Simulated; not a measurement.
# CuBiPbS3: field-gradient calculation (part 1 of 2)

System: CuBiPbS3 (Pnma, 24 atoms in the cell).
Method: DFT PBEsol, scalar-relativistic, plane waves, PAW, no spin polarisation.

The structure derives from an entry of the Crystallography Open Database. Figures and captions count atoms from 1; the log counts them from 0 in places.

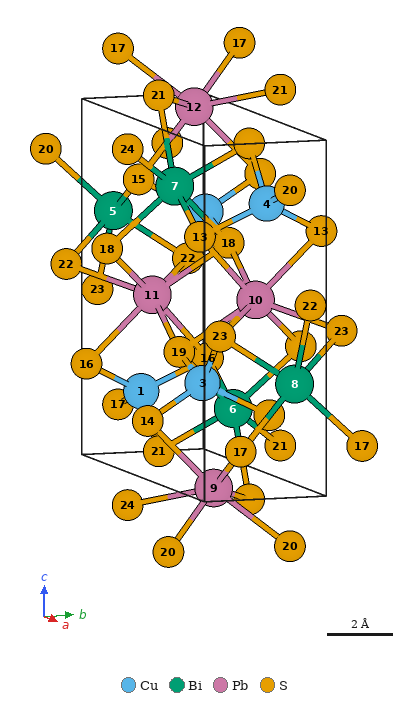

*The structure as given in the input (ball-and-stick view of the cell of the calculation, seen slightly off an axis; bonded neighbours outside the cell are drawn too; atoms are numbered from 1 in the order of the input). An atom can appear more than once, as a periodic image.*

Input file:
```yaml
crystal:
  lattice:
    - [11.5337450438, 0.0, 0.0]
    - [0.0, 3.9969969337, 0.0]
    - [0.0, 0.0, 11.1539575011]
  atoms:
    - { symbol: Cu, position: [0.235746337, 0.25, 0.2053166019] }
    - { symbol: Cu, position: [0.264253663, 0.75, 0.7053166019] }
    - { symbol: Cu, position: [0.735746337, 0.25, 0.2946833981] }
    - { symbol: Cu, position: [0.764253663, 0.75, 0.7946833981] }
    - { symbol: Bi, position: [0.0088380083, 0.25, 0.6824561657] }
    - { symbol: Bi, position: [0.4911619917, 0.75, 0.1824561657] }
    - { symbol: Bi, position: [0.5088380083, 0.25, 0.8175438343] }
    - { symbol: Bi, position: [0.9911619917, 0.75, 0.3175438343] }
    - { symbol: Pb, position: [0.8267880048, 0.25, 0.0118155279] }
    - { symbol: Pb, position: [0.6732119952, 0.75, 0.5118155279] }
    - { symbol: Pb, position: [0.3267880048, 0.25, 0.4881844721] }
    - { symbol: Pb, position: [0.1732119952, 0.75, 0.9881844721] }
    - { symbol: S, position: [0.7148607394, 0.25, 0.7026907043] }
    - { symbol: S, position: [0.7851392606, 0.75, 0.2026907043] }
    - { symbol: S, position: [0.2148607394, 0.25, 0.7973092957] }
    - { symbol: S, position: [0.2851392606, 0.75, 0.2973092957] }
    - { symbol: S, position: [0.0466315654, 0.25, 0.1430137579] }
    - { symbol: S, position: [0.4533684346, 0.75, 0.6430137579] }
    - { symbol: S, position: [0.5466315654, 0.25, 0.3569862421] }
    - { symbol: S, position: [0.9533684346, 0.75, 0.8569862421] }
    - { symbol: S, position: [0.3791745018, 0.25, 0.0555070161] }
    - { symbol: S, position: [0.1208254982, 0.75, 0.5555070161] }
    - { symbol: S, position: [0.8791745018, 0.25, 0.4444929839] }
    - { symbol: S, position: [0.6208254982, 0.75, 0.9444929839] }
basis:
  ecutwfc: 420
kpoints:
  mp_grid: { grid: [4, 10, 4] }
hamiltonian:
  xc: pbesol
scf:
  occupations: { method: fixed }
output:
  forces: true
  stress: true
  eigenvalues: true
  efg: {}
checkpoint:
  read: start.run
  write: ck
  compress: false
  write_wavefunctions: false
  write_every: 100000
```

Machine: 8 threads of AMD EPYC (Zen 5), 32 GiB of memory available, shared host.

Launch command:
```bash
dft run input.yaml --threads 8 --pin off --max-ram 22528MiB --backend cpu --events-out ev --progress --plain --runs-dir out
```

Log:
```
Pb, Bi: output.efg is read without spin–orbit coupling, which moves field gradients at and beside such atoms by some per cent and up to a factor of two; PAW files take it under magnetization.noncollinear and magnetization.spin_orbit
Engine: dft, x86_64-unknown-linux-gnu
Pseudopotentials: kind: paw
Pseudopotential: Cu, paw, valence charge 19, recommended cutoff 420 eV (normal), Cu.paw
Pseudopotential: Bi, paw, valence charge 15, recommended cutoff 420 eV (normal), Bi.paw
Pseudopotential: Pb, paw, valence charge 14, recommended cutoff 420 eV (normal), Pb.paw
Pseudopotential: S, paw, valence charge 6, recommended cutoff 420 eV (normal), S.paw
Functional definition: PBEsol
  exchange = pbesol_x
  correlation = pbesol_c
Crystal: 24 atoms, lattice volume = 514.201 Å³
Basis set: ecut = 420 eV, 10091 PW (Γ), exchange–correlation on 160×54×150 points (8 copies of the dense FFT grid, shifted against one another)
Bands: 159, of which v1, the nominal top of the filled ones, is band 132 counted from 1 (131 counted from 0)
Symmetry: 8 space group operations
Space group: Pnma (ITA 62), of the structure as read, at distance tolerance 8.0e-5 Å
k-points: 54 of 160
Non-local potential: Cu, projectors of the file, l = 0: 3, l = 1: 2, l = 2: 3, l = 3: 1
Non-local potential: Bi, projectors of the file, l = 0: 2, l = 1: 2, l = 2: 2, l = 3: 2
Non-local potential: Pb, projectors of the file, l = 0: 2, l = 1: 2, l = 2: 2, l = 3: 2
Non-local potential: S, projectors of the file, l = 0: 2, l = 1: 2, l = 2: 2
PAW form: soft (Blöchl's): semilocal exchange-correlation on the pseudo side does not see the compensation charge
PAW frozen core: Cu, regenerated for the run's functional, and the local potential with it (the file was generated under x = pbe(κ = 0.804, μ = 0.2195149727645171), c = pbe(β = 0.06672455060314922))
PAW frozen core: Bi, regenerated for the run's functional, and the local potential with it (the file was generated under x = pbe(κ = 0.804, μ = 0.2195149727645171), c = pbe(β = 0.06672455060314922))
PAW frozen core: Pb, regenerated for the run's functional, and the local potential with it (the file was generated under x = pbe(κ = 0.804, μ = 0.2195149727645171), c = pbe(β = 0.06672455060314922))
PAW frozen core: S, regenerated for the run's functional, and the local potential with it (the file was generated under x = pbe(κ = 0.804, μ = 0.2195149727645171), c = pbe(β = 0.06672455060314922))
PAW one-centre angular grid: Cu, 590 points (default); XC on 64 Gauss nodes
PAW one-centre angular grid: Bi, 590 points (default); XC on 64 Gauss nodes
PAW one-centre angular grid: Pb, 590 points (default); XC on 64 Gauss nodes
PAW one-centre angular grid: S, 110 points (default); XC on 64 Gauss nodes
Initial density: read from a saved state, or passed on in memory by an earlier SCF of this step, an earlier step, the calling program or the single point that the run made first
Initial wavefunctions: pseudopotential atomic-orbital guess
Functional: x = pbesol(κ = 0.804, μ = 0.12345679012345678), c = pbesol(β = 0.046)
iter 1 solved again at ethr=3.12e-8 eV; its pass at ethr=3.10e-3 eV (dr2=8.22e-5 eV) is discarded
SCF iter   1: F=—  HF=-132971.161421 eV  |F-HF|=—  |Δ(HF+E_count)|=         —  Δρ=2.63e-7  dr2=1.97e-10  ethr=3.12e-8  ⟨swp⟩=4.0  Hψ=54818  notcnv=0  defer=1343
eigensolver tolerance schedule: the retry pair's looser diagonalisation over-reported the residual by 416567.58 of it (diagonalisation noise at an unbounded share of the residual, at the tolerance the schedule requests for it); recorded, not acted on — ethr = c·dr2/N_el stays at c = 1.0e-1
preconditioner: auto → Resta (q_TF=auto, 2.441 Å⁻¹)  ε∞=4.5  [insulator: Δε(μ)=0.512 eV  Ē_g=13.309 eV  n_scr=134 (ndim 8)  ℏωp=24.9 eV  f_vac=0.011  ε∞_Penn≈4.5]
SCF iter   2: F=-132971.161421 eV  HF=-132971.161421 eV  |F-HF|=2.91e-10  |Δ(HF+E_count)|=   1.75e-7  Δρ=3.03e-7  dr2=2.73e-10  ethr=1.00e-12  ⟨swp⟩=13.8  Hψ=58828  notcnv=0
SCF 1 converged in 2 iterations: F = -132971.161421 eV  dr2 = 2.73e-10
  greatest PAW one-centre occupation: 1.000 electrons in one spin orbital (limit 2), on the Cu atom at site 3 (counted from 0), in its partial waves of l = 0
SCF converged after 2 iterations
Free energy (F): -132971.161421 eV
Harris-Foulkes:  -132971.161421 eV  (|F-HF|=2.91e-10)
Internal energy: -132971.161421 eV  (E = F + TS)
E sigma→0 (E₀):  -132971.161421 eV
Fermi energy:    9.746254 eV
--- Per-component energies (eV) ---
  E_band       = -2342.939360
  E_kinetic    = 4839.362532
  E_local      = -35526.251979  (includes V_loc(G=0)·N_el)
  E_nonlocal   = 5603.842095
  E_hartree    = 14867.118190
  E_xc         = -2991.800815
  E_vxc        = -2622.926690  (∫ρ·V_xc dr)
  E_paw        = -96587.280620  (= ΣΔE_a)
  E_vpaw       = -4371.197773  (= ΣTr[D̂ρ^β])
  E_aug_tail   = -0.000636  (compensation charges beyond the density's cutoff)
  E_ewald      = -23178.325863
  E_core_change = 2.175676  (= ΣΔE_core)
  E_smearing   = -0.000000  (= −TS)
  E_closure    = -0.000000  (closes the sum)
  Σ components = -132971.161421   (vs F -132971.161421, Δ=0.00e0)
--- Forces (eV/Å), atoms counted from 1 ---
  atom   1  Cu    -0.00061422     0.00000000    -0.00007393
  atom   2  Cu     0.00061422    -0.00000000    -0.00007393
  atom   3  Cu    -0.00061422     0.00000000     0.00007393
  atom   4  Cu     0.00061422    -0.00000000     0.00007393
  atom   5  Bi    -0.00009801    -0.00000000     0.00026215
  atom   6  Bi     0.00009801    -0.00000000     0.00026215
  atom   7  Bi    -0.00009801     0.00000000    -0.00026215
  atom   8  Bi     0.00009801     0.00000000    -0.00026215
  atom   9  Pb    -0.00072343    -0.00000000    -0.00052702
  atom  10  Pb     0.00072343     0.00000000    -0.00052702
  atom  11  Pb    -0.00072343    -0.00000000     0.00052702
  atom  12  Pb     0.00072343     0.00000000     0.00052702
  atom  13  S     -0.00033685    -0.00000000     0.00016504
  atom  14  S      0.00033685    -0.00000000     0.00016504
  atom  15  S     -0.00033685     0.00000000    -0.00016504
  atom  16  S      0.00033685     0.00000000    -0.00016504
  atom  17  S      0.00060324    -0.00000000     0.00034225
  atom  18  S     -0.00060324    -0.00000000     0.00034225
  atom  19  S      0.00060324     0.00000000    -0.00034225
  atom  20  S     -0.00060324     0.00000000    -0.00034225
  atom  21  S     -0.00028460    -0.00000000    -0.00041425
  atom  22  S      0.00028460     0.00000000    -0.00041425
  atom  23  S     -0.00028460    -0.00000000     0.00041425
  atom  24  S      0.00028460     0.00000000     0.00041425
  max |Σ_I F_I| component: 6.61e-18 eV/Å
--- Stress (GPa, compression-positive) ---
        0.001242      -0.000000       0.000000
       -0.000000       0.001033       0.000000
        0.000000       0.000000       0.000442
  P = ⅓ Tr σ = 0.0009 GPa (0.009 kbar)
--- PAW observables at the nuclei: V_zz in 10²¹ V/m², potentials from the cell's mean, atoms counted from 1 ---
  atom   1  Cu V_zz =    +1.777767   η = 0.4525   by run symmetry: allowed
            electrostatic potential = -3757.893807 V   contact ρ = none
  atom   2  Cu V_zz =    +1.777767   η = 0.4525   by run symmetry: allowed
            electrostatic potential = -3757.893807 V   contact ρ = none
  atom   3  Cu V_zz =    +1.777767   η = 0.4525   by run symmetry: allowed
            electrostatic potential = -3757.893807 V   contact ρ = none
  atom   4  Cu V_zz =    +1.777767   η = 0.4525   by run symmetry: allowed
            electrostatic potential = -3757.893807 V   contact ρ = none
  atom   5  Bi V_zz =    -9.829924   η = 0.2873   by run symmetry: allowed
            electrostatic potential = -17829.193733 V   contact ρ = none
  atom   6  Bi V_zz =    -9.829924   η = 0.2873   by run symmetry: allowed
            electrostatic potential = -17829.193733 V   contact ρ = none
  atom   7  Bi V_zz =    -9.829924   η = 0.2873   by run symmetry: allowed
            electrostatic potential = -17829.193733 V   contact ρ = none
  atom   8  Bi V_zz =    -9.829924   η = 0.2873   by run symmetry: allowed
            electrostatic potential = -17829.193733 V   contact ρ = none
  atom   9  Pb V_zz =    +3.314859   η = 0.2197   by run symmetry: allowed
            electrostatic potential = -17478.867332 V   contact ρ = none
  atom  10  Pb V_zz =    +3.314859   η = 0.2197   by run symmetry: allowed
            electrostatic potential = -17478.867332 V   contact ρ = none
  atom  11  Pb V_zz =    +3.314859   η = 0.2197   by run symmetry: allowed
            electrostatic potential = -17478.867332 V   contact ρ = none
  atom  12  Pb V_zz =    +3.314859   η = 0.2197   by run symmetry: allowed
            electrostatic potential = -17478.867332 V   contact ρ = none
  atom  13  S  V_zz =    -3.338165   η = 0.3838   by run symmetry: allowed
            electrostatic potential = -1636.964923 V   contact ρ = none
  atom  14  S  V_zz =    -3.338165   η = 0.3838   by run symmetry: allowed
            electrostatic potential = -1636.964923 V   contact ρ = none
  atom  15  S  V_zz =    -3.338165   η = 0.3838   by run symmetry: allowed
            electrostatic potential = -1636.964923 V   contact ρ = none
  atom  16  S  V_zz =    -3.338165   η = 0.3838   by run symmetry: allowed
            electrostatic potential = -1636.964923 V   contact ρ = none
  atom  17  S  V_zz =    +1.230330   η = 0.0222   by run symmetry: allowed
            electrostatic potential = -1637.064956 V   contact ρ = none
  atom  18  S  V_zz =    +1.230330   η = 0.0222   by run symmetry: allowed
            electrostatic potential = -1637.064956 V   contact ρ = none
  atom  19  S  V_zz =    +1.230330   η = 0.0222   by run symmetry: allowed
            electrostatic potential = -1637.064956 V   contact ρ = none
  atom  20  S  V_zz =    +1.230330   η = 0.0222   by run symmetry: allowed
            electrostatic potential = -1637.064956 V   contact ρ = none
  atom  21  S  V_zz =    -2.305538   η = 0.0098   by run symmetry: allowed
            electrostatic potential = -1637.087515 V   contact ρ = none
  atom  22  S  V_zz =    -2.305538   η = 0.0098   by run symmetry: allowed
            electrostatic potential = -1637.087515 V   contact ρ = none
  atom  23  S  V_zz =    -2.305538   η = 0.0098   by run symmetry: allowed
            electrostatic potential = -1637.087515 V   contact ρ = none
  atom  24  S  V_zz =    -2.305538   η = 0.0098   by run symmetry: allowed
```

Time and hardware: the run behind this (24 atoms in its input, 2 SCF iterations) needed 12 s of wall time on 8 threads of AMD EPYC 9R45 (Zen 5). The machine was shared, so the time is rough. The program was a development build.
